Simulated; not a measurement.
# Cd on the Mg site in MgO: how the atoms around it move

Cd on the Mg site in MgO, a crystal with space group Fm3̄m: neutral, in a supercell of 54 atoms. The atoms were relaxed with r²SCAN.

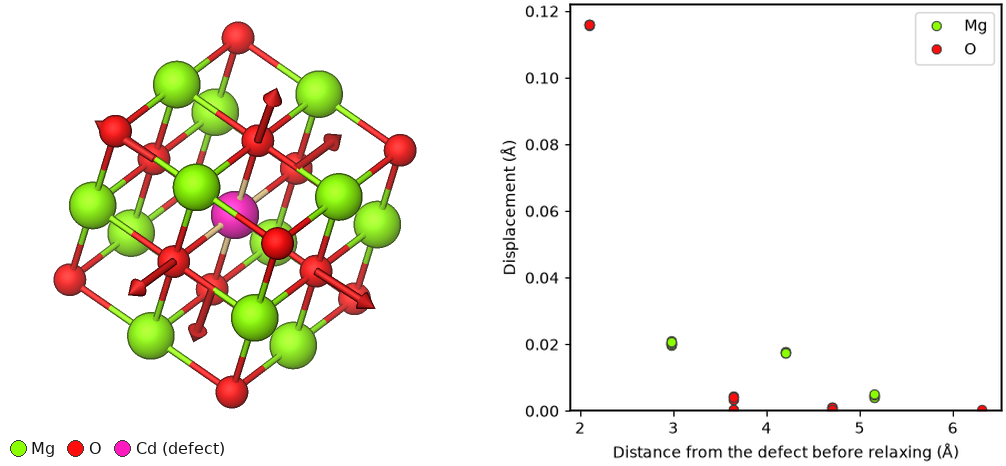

Left: the surroundings of the defect before relaxing, with arrows 13 times as long as the displacements. Right: how far each other atom moves.

The nearest neighbours of the Cd atom are six O. Their distance from it grows from 2.10 to 2.22 Å on average. The largest displacement of another atom is 0.12 Å; beyond 4.5 Å, half the shortest distance between a defect and its periodic image, no atom moves by more than 0.01 Å.

Cost of the run (relaxation of atoms, r2SCAN, Mg26CdO27, 54 atoms, k-mesh 1×1×1, cutoff 500 eV): 63 s of wall time on 4 threads of Arm Neoverse V2, shared host.
